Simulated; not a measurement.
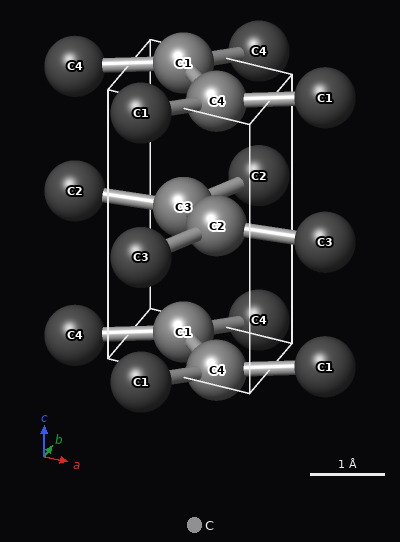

The structure as given in the input (ball-and-stick view of the cell of the calculation, seen slightly off an axis; neighbours outside the cell are drawn fainter; atoms are numbered from 1 in the order of the input). Near neighbours in the crystal (not all of them lie inside the picture): C has 3 C at 1.53 Å.

## Single-point calculation of C

- system: C (P6₃/mmc, 4 atoms in the cell)
- method: DFT PBE, scalar-relativistic, plane waves, PAW, PAW set soft_1, no spin polarisation

The structure derives from an entry of the Crystallography Open Database. Figures and captions count atoms from 1; the log counts them from 0 in places.

## The input
```yaml
crystal:
  lattice:
    - [2.630981613, 0.0, 0.0]
    - [-1.3154908065, 2.2784969138, 0.0]
    - [0.0, 0.0, 3.8096613756]
  atoms:
    - { symbol: C, position: [0.3333333333, 0.6666666667, 0.0184761553] }
    - { symbol: C, position: [0.6666666667, 0.3333333333, 0.5184761553] }
    - { symbol: C, position: [0.3333333333, 0.6666666667, 0.4815238447] }
    - { symbol: C, position: [0.6666666667, 0.3333333333, 0.9815238447] }
basis:
  ecutwfc: 520.0
kpoints:
  mp_grid: { grid: [12, 12, 6] }
hamiltonian:
  xc: pbe
  pseudopotentials: { kind: paw, paw: { folder: soft_1 } }
scf:
  occupations: { method: gaussian, width: 0.05 }
output:
  forces: true
  stress: true
  eigenvalues: true
  write_density: true
  write_potential: true
  elf: true
  volumetric_format: npy
```

Machine: 1 thread of Intel Xeon (Granite Rapids), 64 GiB of memory available, shared host.

Launch command:
```bash
dft run input.yaml --threads 1 --pin off --max-ram 2048MiB --backend cpu --events-out ev --progress --plain --runs-dir out
```

## What the program printed
```
Engine: dft, x86_64-unknown-linux-gnu
Pseudopotentials: kind: paw
Pseudopotential: C, paw, valence charge 4, recommended cutoff 420 eV (normal), [file]
Functional definition: PBE
  parameter kappa = 0.804
  parameter beta = 0.06672455060314922
  exchange = pbe_x(kappa = kappa, mu = beta*pi^2/3)
  correlation = pbe_c(beta = beta)
Crystal: 4 atoms, lattice volume = 22.838 Å³
Basis set: ecut = 520 eV, 615 PW (Γ), exchange–correlation on 40×40×60 points (8 copies of the dense FFT grid, shifted against one another)
Bands: 12, of which v1, the nominal top of the filled ones, is band 8 counted from 1 (7 counted from 0)
Symmetry: 24 space group operations
Space group: P63/mmc (ITA 194), of the structure as read, at distance tolerance 2.8e-5 Å
k-points: 76 of 864
Non-local potential: C, projectors of the file, l = 0: 2, l = 1: 2, l = 2: 1
PAW form: soft (Blöchl's): semilocal exchange-correlation on the pseudo side does not see the compensation charge
PAW one-centre angular grid: C, 110 points (default); XC on 64 Gauss nodes
Initial density: superposition of atomic densities (chi_scale 0.1, normalization cell)
Initial wavefunctions: pseudopotential atomic-orbital guess
Functional: x = pbe(κ = 0.804, μ = 0.2195149727645171), c = pbe(β = 0.06672455060314922)
SCF iter   1: F=—  HF=-999.847280 eV  |F-HF|=—  |Δ(HF+E_count)|=         —  Δρ=1.26e-1  dr2=2.62e0  ethr=3.10e-3  ⟨swp⟩=5.2  Hψ=4942  notcnv=0
preconditioner: auto → none  [insulator: Δε(μ)=0.092 eV  Ē_g=15.673 eV  σ=0.050 eV  W_gap=0.63  n_scr=2 (ndim 8)  ℏωp=31.1 eV  f_vac=0.000  D(μ)=0.50/eV (n_scr^D=2)  ε∞_Penn≈4.9]
SCF iter   2: F=—  HF=-999.031385 eV  |F-HF|=—  |Δ(HF+E_count)|=   8.16e-1  Δρ=5.42e-2  dr2=4.60e-1  ethr=3.10e-3  ⟨swp⟩=2.1  Hψ=2345  notcnv=0  defer=2
SCF iter   3: F=—  HF=-998.906469 eV  |F-HF|=—  |Δ(HF+E_count)|=   1.25e-1  Δρ=3.76e-3  dr2=1.51e-3  ethr=2.88e-3  ⟨swp⟩=2.9  Hψ=1802  notcnv=0  defer=2
SCF iter   4: F=—  HF=-998.907644 eV  |F-HF|=—  |Δ(HF+E_count)|=   1.17e-3  Δρ=6.31e-4  dr2=3.60e-5  ethr=9.41e-6  ⟨swp⟩=2.5  Hψ=1555  notcnv=0  defer=2
SCF iter   5: F=—  HF=-998.907682 eV  |F-HF|=—  |Δ(HF+E_count)|=   3.85e-5  Δρ=8.73e-5  dr2=5.47e-7  ethr=2.25e-7  ⟨swp⟩=2.2  Hψ=1477  notcnv=0  defer=2
SCF iter   6: F=-998.907683 eV  HF=-998.907683 eV  |F-HF|=7.14e-9  |Δ(HF+E_count)|=   9.46e-7  Δρ=6.83e-6  dr2=7.35e-9  ethr=6.25e-10  ⟨swp⟩=10.2  Hψ=6765  notcnv=0
SCF 1 converged in 6 iterations: F = -998.907683 eV  dr2 = 7.35e-9
  greatest PAW one-centre occupation: 0.646 electrons in one spin orbital (limit 2), on the C atom at site 3 (counted from 0), in its partial waves of l = 0
```

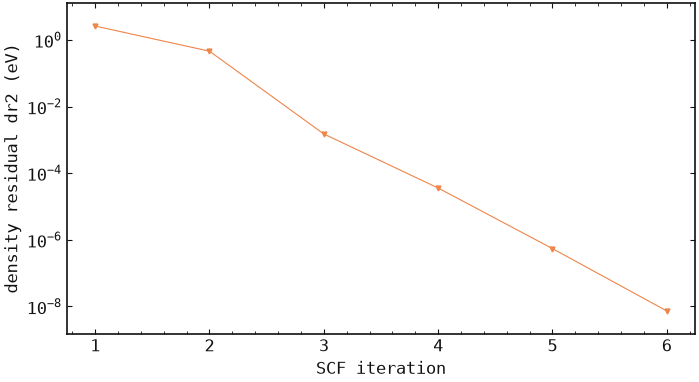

Convergence of the self-consistent field: density residual dr2 against the SCF iteration. The residual falls at every step.

```
SCF converged after 6 iterations
Free energy (F): -998.907683 eV
Harris-Foulkes:  -998.907683 eV  (|F-HF|=7.14e-9)
Internal energy: -998.907270 eV  (E = F + TS)
E sigma→0 (E₀):  -998.907477 eV
Entropy (-TS):   -0.000413 eV (-0.103 meV/atom)
Fermi energy:    15.594623 eV
--- Per-component energies (eV) ---
  E_band       = 73.254386
  E_kinetic    = 357.973824
  E_local      = -216.812768  (includes V_loc(G=0)·N_el)
  E_nonlocal   = 92.674890
  E_hartree    = 52.179428
  E_xc         = -189.985496
  E_vxc        = -234.624469  (∫ρ·V_xc dr)
  E_paw        = -399.493317  (= ΣΔE_a)
  E_vpaw       = -30.315176  (= ΣTr[D̂ρ^β])
  E_aug_tail   = 0.000006  (compensation charges beyond the density's cutoff)
  E_ewald      = -695.443837
  E_smearing   = -0.000413  (= −TS)
  E_closure    = -0.000000  (closes the sum)
  Σ components = -998.907683   (vs F -998.907683, Δ=0.00e0)
--- Forces (eV/Å), atoms counted from 1 ---
  atom   1  C     -0.00000000    -0.00000000     6.29887190
  atom   2  C      0.00000000     0.00000000     6.29887190
  atom   3  C     -0.00000000    -0.00000000    -6.29887190
  atom   4  C      0.00000000     0.00000000    -6.29887190
  max |Σ_I F_I| component: 2.78e-17 eV/Å
--- Stress (GPa, compression-positive) ---
      -42.326438      -0.000000       0.000000
        0.000000     -42.326438       0.000000
        0.000000       0.000000     122.714296
  P = ⅓ Tr σ = 12.6871 GPa (126.871 kbar)
--- Band table (eV; the first three rows and the last of 76) ---
  k-point 0: bands = ["-8.2183", "-0.9631", "1.3270", "8.6860", "8.6860", "11.9598", "11.9598", "16.7893", "17.3370", "18.2323", "18.2323", "19.1179"]
  k-point 1: bands = ["-7.9861", "-2.5721", "3.3506", "8.8593", "8.8593", "11.6719", "11.6719", "16.2349", "17.3472", "18.2156", "18.4521", "18.4521"]
  k-point 2: bands = ["-7.2911", "-4.5458", "6.5453", "9.3567", "9.3567", "10.9564", "10.9564", "13.6291", "17.3786", "17.5841", "19.0740", "19.0740"]
  k-point 75: bands = ["-0.0906", "-0.0906", "0.2346", "0.2346", "3.6798", "3.6798", "13.2965", "13.2965", "17.1657", "17.1657", "25.7351", "25.7351"]
```

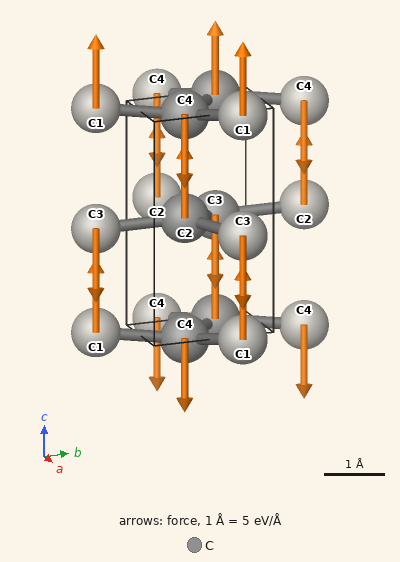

Forces on the atoms as orange arrows (ball-and-stick view of the cell of the calculation, seen slightly off an axis; neighbours outside the cell are drawn fainter; atoms are numbered from 1 in the order of the input). The largest act on all 4 C atoms (6.30 eV/Å). The geometry is not a stationary point of this energy.

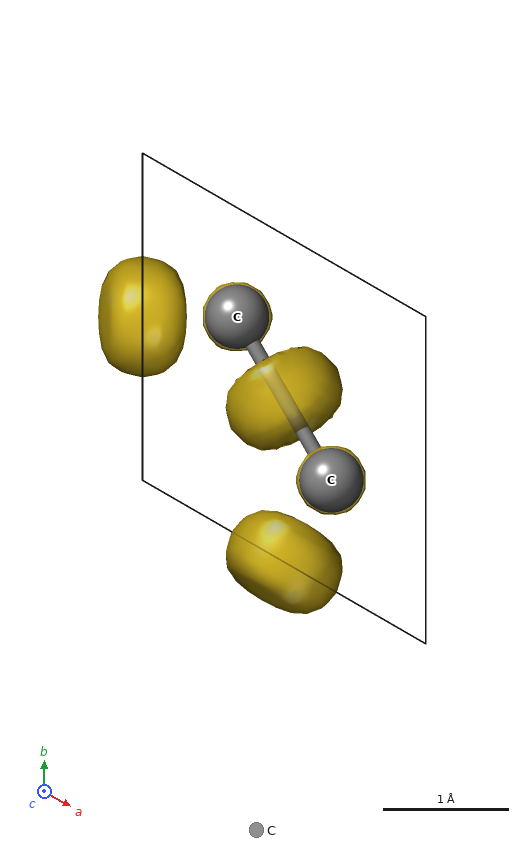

Isosurface of the electron localisation function at 0.75 (yellow), seen along the c axis. Core shells and regions of very low density are left out. Sticks mark near contacts. The outline is the cell set on symmetry axes. Profiles from the grid: C–C (1.53 Å): the ELF peaks at about 0.95 between the atoms (localised, shared-pair bonding). Core electrons are frozen (PAW), so the fields are smoothed inside the atomic spheres.

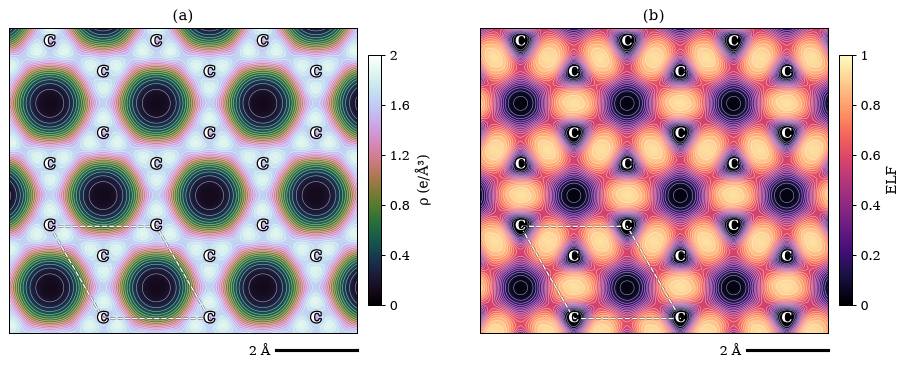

(a) valence charge density (pseudo); (b) ELF on the (001) plane of the conventional cell. The section cuts through C sites. Away from the nuclei the density in this plane falls to 0.12 e/Å³ at its lowest.

## Results in brief

```csv
quantity,value
outcome,converged
space group (tolerance 0.01 Å),P6₃/mmc (194)
electrons treated,16
free energy,−998.9077 eV
Fermi energy,15.595 eV
gap on the k-point mesh,none (metallic)
pressure,12.69 GPa
largest force (length of the vector),6.299 eV/Å
wall time,1.1 s
peak memory,0.32 GiB
```
